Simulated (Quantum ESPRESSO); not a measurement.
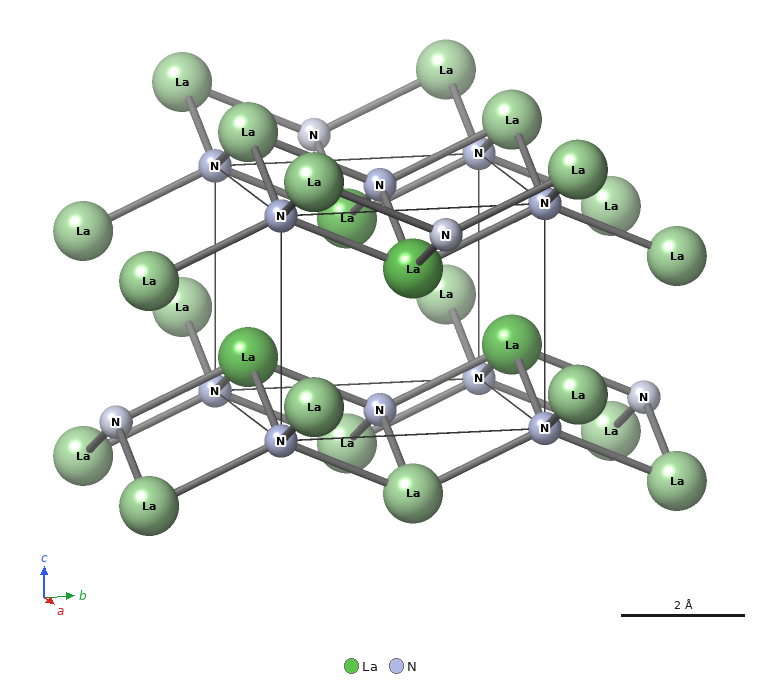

Figure 1. The structure as given in the input (ball-and-stick view of the cell of the calculation, seen slightly off an axis; neighbours outside the cell are drawn fainter). An atom can appear more than once, as a periodic image. Near neighbours in the periodic cell (some may lie outside the picture): La has 4 N at 2.44 Å; N has 4 La at 2.44 Å.

## LaN: band-structure run (part 1 of 2)

System: LaN (P4/nmm, 4 atoms in the cell).
Method: Kohn-Sham DFT of a periodic cell, r2SCAN, SG15 PBE 1.2, no spin polarisation (Quantum ESPRESSO 7.5).

The structure derives from a Materials Project entry.

### The input
```
&CONTROL
  calculation = 'scf'
  prefix = 'pwscf'
  outdir = './tmp'
  pseudo_dir = './pseudo'
  tprnfor = .true.
  tstress = .true.
  disk_io = 'low'
/
&SYSTEM
  ibrav = 0
  celldm(1) = 8
  nat = 4
  ntyp = 2
  ecutwfc = 88
  nbnd = 24
  input_dft = 'r2scan'
  occupations = 'smearing'
  smearing = 'fd'
  degauss = 0.00367493
  nosym = .true.
/
&ELECTRONS
  conv_thr = 1d-08
  electron_maxstep = 120
  mixing_beta = 0.5
/
ATOMIC_SPECIES
La   138.9055 La_ONCV_PBE-1.2.upf
N     14.0070 N_ONCV_PBE-1.2.upf
CELL_PARAMETERS alat
  1.0531644475940   0.0000000000000   0.0000000000000
  0.0000000000000   1.0531644475940   0.0000000000000
  0.0000000000000   0.0000000000000   0.8872521630302
ATOMIC_POSITIONS crystal
La     0.0000000000    0.5000000000    0.7385100000
La     0.5000000000    0.0000000000    0.2614900000
N      0.0000000000    0.0000000000    0.0000000000
N      0.5000000000    0.5000000000    0.0000000000
K_POINTS automatic
4 4 5 0 0 0
```

### File bands.in
```
&CONTROL
  calculation = 'bands'
  prefix = 'pwscf'
  outdir = './tmp'
  pseudo_dir = './pseudo'
  disk_io = 'low'
  verbosity = 'high'
/
&SYSTEM
  ibrav = 0
  celldm(1) = 8
  nat = 4
  ntyp = 2
  ecutwfc = 88
  nbnd = 24
  input_dft = 'r2scan'
  occupations = 'smearing'
  smearing = 'fd'
  degauss = 0.00367493
  nosym = .true.
/
&ELECTRONS
  conv_thr = 1d-08
  electron_maxstep = 120
  mixing_beta = 0.5
  diago_full_acc = .true.
  startingwfc = 'random'
/
ATOMIC_SPECIES
La   138.9055 La_ONCV_PBE-1.2.upf
N     14.0070 N_ONCV_PBE-1.2.upf
CELL_PARAMETERS alat
  1.0531644475940   0.0000000000000   0.0000000000000
  0.0000000000000   1.0531644475940   0.0000000000000
  0.0000000000000   0.0000000000000   0.8872521630302
ATOMIC_POSITIONS crystal
La     0.0000000000    0.5000000000    0.7385100000
La     0.5000000000    0.0000000000    0.2614900000
N      0.0000000000    0.0000000000    0.0000000000
N      0.5000000000    0.5000000000    0.0000000000
K_POINTS crystal
60
 0.0000000000  0.0000000000  0.0000000000 1
 0.0000000000  0.1000000000  0.0000000000 1
 0.0000000000  0.2000000000  0.0000000000 1
 0.0000000000  0.3000000000  0.0000000000 1
 0.0000000000  0.4000000000  0.0000000000 1
 0.0000000000  0.5000000000  0.0000000000 1
 0.1000000000  0.5000000000  0.0000000000 1
 0.2000000000  0.5000000000  0.0000000000 1
 0.3000000000  0.5000000000  0.0000000000 1
 0.4000000000  0.5000000000  0.0000000000 1
 0.5000000000  0.5000000000  0.0000000000 1
 0.4285714286  0.4285714286  0.0000000000 1
 0.3571428571  0.3571428571  0.0000000000 1
 0.2857142857  0.2857142857  0.0000000000 1
 0.2142857143  0.2142857143  0.0000000000 1
 0.1428571429  0.1428571429  0.0000000000 1
 0.0714285714  0.0714285714  0.0000000000 1
 0.0000000000  0.0000000000  0.0000000000 1
 0.0000000000  0.0000000000  0.0833333333 1
 0.0000000000  0.0000000000  0.1666666667 1
 0.0000000000  0.0000000000  0.2500000000 1
 0.0000000000  0.0000000000  0.3333333333 1
 0.0000000000  0.0000000000  0.4166666667 1
 0.0000000000  0.0000000000  0.5000000000 1
 0.0000000000  0.1000000000  0.5000000000 1
 0.0000000000  0.2000000000  0.5000000000 1
 0.0000000000  0.3000000000  0.5000000000 1
 0.0000000000  0.4000000000  0.5000000000 1
 0.0000000000  0.5000000000  0.5000000000 1
 0.0833333333  0.5000000000  0.5000000000 1
 0.1666666667  0.5000000000  0.5000000000 1
 0.2500000000  0.5000000000  0.5000000000 1
 0.3333333333  0.5000000000  0.5000000000 1
 0.4166666667  0.5000000000  0.5000000000 1
 0.5000000000  0.5000000000  0.5000000000 1
 0.4444444444  0.4444444444  0.5000000000 1
 0.3888888889  0.3888888889  0.5000000000 1
 0.3333333333  0.3333333333  0.5000000000 1
 0.2777777778  0.2777777778  0.5000000000 1
 0.2222222222  0.2222222222  0.5000000000 1
 0.1666666667  0.1666666667  0.5000000000 1
 0.1111111111  0.1111111111  0.5000000000 1
 0.0555555556  0.0555555556  0.5000000000 1
 0.0000000000  0.0000000000  0.5000000000 1
 0.0000000000  0.5000000000  0.0000000000 1
 0.0000000000  0.5000000000  0.0714285714 1
 0.0000000000  0.5000000000  0.1428571429 1
 0.0000000000  0.5000000000  0.2142857143 1
 0.0000000000  0.5000000000  0.2857142857 1
 0.0000000000  0.5000000000  0.3571428571 1
 0.0000000000  0.5000000000  0.4285714286 1
 0.0000000000  0.5000000000  0.5000000000 1
 0.5000000000  0.5000000000  0.0000000000 1
 0.5000000000  0.5000000000  0.0714285714 1
 0.5000000000  0.5000000000  0.1428571429 1
 0.5000000000  0.5000000000  0.2142857143 1
 0.5000000000  0.5000000000  0.2857142857 1
 0.5000000000  0.5000000000  0.3571428571 1
 0.5000000000  0.5000000000  0.4285714286 1
 0.5000000000  0.5000000000  0.5000000000 1
```

Launched with:
```bash
OMP_NUM_THREADS=1 mpirun -n 2 pw.x -nk 2 -in pw.in > pw.out
OMP_NUM_THREADS=1 mpirun -n 2 pw.x -nk 2 -in bands.in > bands.out
```

### Output
```
This program is part of the open-source Quantum ESPRESSO suite
     for quantum simulation of materials; please cite
         "P. Giannozzi et al., J. Phys.:Condens. Matter 21 395502 (2009);
         "P. Giannozzi et al., J. Phys.:Condens. Matter 29 465901 (2017);
         "P. Giannozzi et al., J. Chem. Phys. 152 154105 (2020);
          URL
     in publications or presentations arising from this work. More details at

     IMPORTANT: XC functional enforced from input :
     Exchange-correlation= R2SCAN
                           (   0   0   0   0   0 497 498)
     Any further DFT definition will be discarded
     Please, verify this is what you really want

     K-points division:     npool     =       2
     Subspace diagonalization in iterative solution of the eigenvalue problem:
     a serial algorithm will be used

     G-vector sticks info
     --------------------
     sticks:   dense  smooth     PW     G-vecs:    dense   smooth      PW
     Sum        1993    1993    569                56163    56163    8559

     Using Slab Decomposition

     bravais-lattice index     =            0
     lattice parameter (alat)  =       8.0000  a.u.
     unit-cell volume          =     503.8594 (a.u.)^3
     number of atoms/cell      =            4
     number of atomic types    =            2
     number of electrons       =        32.00
     number of Kohn-Sham states=           24
     kinetic-energy cutoff     =      88.0000  Ry
     charge density cutoff     =     352.0000  Ry
     scf convergence threshold =      1.0E-08
     mixing beta               =       0.5000
     number of iterations used =            8  plain     mixing
     Exchange-correlation= R2SCAN
                           (   0   0   0   0   0 497 498)

     celldm(1)=   8.000000  celldm(2)=   0.000000  celldm(3)=   0.000000
     celldm(4)=   0.000000  celldm(5)=   0.000000  celldm(6)=   0.000000

     crystal axes: (cart. coord. in units of alat)
               a(1) = (   1.053164   0.000000   0.000000 )
               a(2) = (   0.000000   1.053164   0.000000 )
               a(3) = (   0.000000   0.000000   0.887252 )

     reciprocal axes: (cart. coord. in units 2 pi/alat)
               b(1) = (  0.949519  0.000000  0.000000 )
               b(2) = (  0.000000  0.949519  0.000000 )
               b(3) = (  0.000000  0.000000  1.127075 )

     PseudoPot. # 1 for La read from file:
     La_ONCV_PBE-1.2.upf
     Pseudo is Norm-conserving, Zval = 11.0
     Generated using ONCVPSP code by D. R. Hamann
     Using radial grid of  602 points,  8 beta functions with:
                l(1) =   0
                l(2) =   0
                l(3) =   1
                l(4) =   1
                l(5) =   2
                l(6) =   2
                l(7) =   3
                l(8) =   3

     PseudoPot. # 2 for N  read from file:
     N_ONCV_PBE-1.2.upf
     Pseudo is Norm-conserving, Zval =  5.0
     Generated using ONCVPSP code by D. R. Hamann
     Using radial grid of  602 points,  4 beta functions with:
                l(1) =   0
                l(2) =   0
                l(3) =   1
                l(4) =   1

     atomic species   valence    mass     pseudopotential
     La               11.00   138.90550     La( 1.00)
     N                 5.00    14.00700     N ( 1.00)

     No symmetry found

   Cartesian axes

     site n.     atom                  positions (alat units)
         1        La     tau(   1) = (   0.0000000   0.5265822   0.6552446  )
         2        La     tau(   2) = (   0.5265822   0.0000000   0.2320076  )
         3        N      tau(   3) = (   0.0000000   0.0000000   0.0000000  )
         4        N      tau(   4) = (   0.5265822   0.5265822   0.0000000  )

     number of k points=    42  Fermi-Dirac smearing, width (Ry)=  0.0037
                       cart. coord. in units 2pi/alat
        k(    1) = (   0.0000000   0.0000000   0.0000000), wk =   0.0250000
        k(    2) = (   0.0000000   0.0000000   0.2254151), wk =   0.0500000
        k(    3) = (   0.0000000   0.0000000   0.4508301), wk =   0.0500000
        k(    4) = (   0.0000000   0.2373798   0.0000000), wk =   0.0500000
        k(    5) = (   0.0000000   0.2373798   0.2254151), wk =   0.0500000
        k(    6) = (   0.0000000   0.2373798   0.4508301), wk =   0.0500000
        k(    7) = (   0.0000000   0.2373798  -0.4508301), wk =   0.0500000
        k(    8) = (   0.0000000   0.2373798  -0.2254151), wk =   0.0500000
        k(    9) = (   0.0000000  -0.4747597   0.0000000), wk =   0.0250000
        k(   10) = (   0.0000000  -0.4747597   0.2254151), wk =   0.0500000
        k(   11) = (   0.0000000  -0.4747597   0.4508301), wk =   0.0500000
        k(   12) = (   0.2373798   0.0000000   0.0000000), wk =   0.0500000
        k(   13) = (   0.2373798   0.0000000   0.2254151), wk =   0.0500000
        k(   14) = (   0.2373798   0.0000000   0.4508301), wk =   0.0500000
        k(   15) = (   0.2373798   0.0000000  -0.4508301), wk =   0.0500000
        k(   16) = (   0.2373798   0.0000000  -0.2254151), wk =   0.0500000
        k(   17) = (   0.2373798   0.2373798   0.0000000), wk =   0.0500000
        k(   18) = (   0.2373798   0.2373798   0.2254151), wk =   0.0500000
        k(   19) = (   0.2373798   0.2373798   0.4508301), wk =   0.0500000
        k(   20) = (   0.2373798   0.2373798  -0.4508301), wk =   0.0500000
        k(   21) = (   0.2373798   0.2373798  -0.2254151), wk =   0.0500000
        k(   22) = (   0.2373798  -0.4747597   0.0000000), wk =   0.0500000
        k(   23) = (   0.2373798  -0.4747597   0.2254151), wk =   0.0500000
        k(   24) = (   0.2373798  -0.4747597   0.4508301), wk =   0.0500000
        k(   25) = (   0.2373798  -0.4747597  -0.4508301), wk =   0.0500000
        k(   26) = (   0.2373798  -0.4747597  -0.2254151), wk =   0.0500000
        k(   27) = (   0.2373798  -0.2373798   0.0000000), wk =   0.0500000
        k(   28) = (   0.2373798  -0.2373798   0.2254151), wk =   0.0500000
        k(   29) = (   0.2373798  -0.2373798   0.4508301), wk =   0.0500000
        k(   30) = (   0.2373798  -0.2373798  -0.4508301), wk =   0.0500000
        k(   31) = (   0.2373798  -0.2373798  -0.2254151), wk =   0.0500000
        k(   32) = (  -0.4747597   0.0000000   0.0000000), wk =   0.0250000
        k(   33) = (  -0.4747597   0.0000000   0.2254151), wk =   0.0500000
        k(   34) = (  -0.4747597   0.0000000   0.4508301), wk =   0.0500000
        k(   35) = (  -0.4747597   0.2373798   0.0000000), wk =   0.0500000
        k(   36) = (  -0.4747597   0.2373798   0.2254151), wk =   0.0500000
        k(   37) = (  -0.4747597   0.2373798   0.4508301), wk =   0.0500000
        k(   38) = (  -0.4747597   0.2373798  -0.4508301), wk =   0.0500000
        k(   39) = (  -0.4747597   0.2373798  -0.2254151), wk =   0.0500000
        k(   40) = (  -0.4747597  -0.4747597   0.0000000), wk =   0.0250000
        k(   41) = (  -0.4747597  -0.4747597   0.2254151), wk =   0.0500000
        k(   42) = (  -0.4747597  -0.4747597   0.4508301), wk =   0.0500000

     Dense  grid:    56163 G-vectors     FFT dimensions: (  54,  54,  45)

     WARNING: libxc functional with ID  497 depends
      on external parameters: check the user_guide of
      QE if you need to modify them or to check their
      default values.

     WARNING: libxc functional with ID  498 depends
      on external parameters: check the user_guide of
      QE if you need to modify them or to check their
      default values.

     Initial potential from superposition of free atoms

     starting charge      31.3935, renormalised to      32.0000
     Starting wfcs are random

     Self-consistent Calculation

     iteration #  1     ecut=    88.00 Ry     beta= 0.50
     Davidson diagonalization with overlap
     ethr =  1.00E-02,  avg # of iterations =  9.5

     total energy              =    -167.28585601 Ry
     estimated scf accuracy    <      14.24467026 Ry

     iteration #  2     ecut=    88.00 Ry     beta= 0.50
     Davidson diagonalization with overlap
     ethr =  1.00E-02,  avg # of iterations =  2.0

     total energy              =    -167.60290995 Ry
     estimated scf accuracy    <       2.33455831 Ry

     iteration #  3     ecut=    88.00 Ry     beta= 0.50
     Davidson diagonalization with overlap
     ethr =  7.30E-03,  avg # of iterations =  2.0

     total energy              =    -167.93078267 Ry
     estimated scf accuracy    <       1.47540680 Ry

     iteration #  4     ecut=    88.00 Ry     beta= 0.50
     Davidson diagonalization with overlap
     ethr =  4.61E-03,  avg # of iterations =  1.0

     total energy              =    -167.97248910 Ry
     estimated scf accuracy    <       0.00943023 Ry

     iteration #  5     ecut=    88.00 Ry     beta= 0.50
     Davidson diagonalization with overlap
     c_bands:  2 eigenvalues not converged
     c_bands:  1 eigenvalues not converged
     c_bands:  1 eigenvalues not converged
     c_bands:  1 eigenvalues not converged
     c_bands:  1 eigenvalues not converged
     ethr =  2.95E-05,  avg # of iterations = 16.8

     total energy              =    -167.98386220 Ry
     estimated scf accuracy    <       0.00569551 Ry

     iteration #  6     ecut=    88.00 Ry     beta= 0.50
     Davidson diagonalization with overlap
     ethr =  1.78E-05,  avg # of iterations =  3.3

     total energy              =    -167.98329915 Ry
     estimated scf accuracy    <       0.00615927 Ry

     iteration #  7     ecut=    88.00 Ry     beta= 0.50
     Davidson diagonalization with overlap
     ethr =  1.78E-05,  avg # of iterations =  1.2

     total energy              =    -167.98359305 Ry
     estimated scf accuracy    <       0.00044358 Ry

     iteration #  8     ecut=    88.00 Ry     beta= 0.50
     Davidson diagonalization with overlap
     c_bands:  1 eigenvalues not converged
     c_bands:  2 eigenvalues not converged
     c_bands:  1 eigenvalues not converged
     c_bands:  1 eigenvalues not converged
     c_bands:  1 eigenvalues not converged
     ethr =  1.39E-06,  avg # of iterations = 16.0

     total energy              =    -167.98367979 Ry
     estimated scf accuracy    <       0.00014217 Ry

     iteration #  9     ecut=    88.00 Ry     beta= 0.50
     Davidson diagonalization with overlap
     c_bands:  1 eigenvalues not converged
     ethr =  4.44E-07,  avg # of iterations =  6.1

     total energy              =    -167.98368966 Ry
     estimated scf accuracy    <       0.00007673 Ry

     iteration # 10     ecut=    88.00 Ry     beta= 0.50
     Davidson diagonalization with overlap
     ethr =  2.40E-07,  avg # of iterations =  2.0

     total energy              =    -167.98369378 Ry
     estimated scf accuracy    <       0.00001469 Ry

     iteration # 11     ecut=    88.00 Ry     beta= 0.50
     Davidson diagonalization with overlap
     ethr =  4.59E-08,  avg # of iterations =  4.7

     total energy              =    -167.98369840 Ry
     estimated scf accuracy    <       0.00000440 Ry

     iteration # 12     ecut=    88.00 Ry     beta= 0.50
     Davidson diagonalization with overlap
     ethr =  1.38E-08,  avg # of iterations =  2.5

     total energy              =    -167.98369877 Ry
     estimated scf accuracy    <       0.00000312 Ry

     iteration # 13     ecut=    88.00 Ry     beta= 0.50
     Davidson diagonalization with overlap
     ethr =  9.75E-09,  avg # of iterations =  1.3

     total energy              =    -167.98369891 Ry
     estimated scf accuracy    <       0.00000030 Ry

     iteration # 14     ecut=    88.00 Ry     beta= 0.50
     Davidson diagonalization with overlap
     c_bands:  1 eigenvalues not converged
     ethr =  9.30E-10,  avg # of iterations =  4.8

     total energy              =    -167.98369908 Ry
     estimated scf accuracy    <       0.00000004 Ry
```

Time and hardware: the r2SCAN band structure behind this (4 atoms in its input) took 19 min of wall time on 2 MPI ranks of AMD EPYC 7R43 (Zen 3). The host was shared with other jobs, which can slow a run.
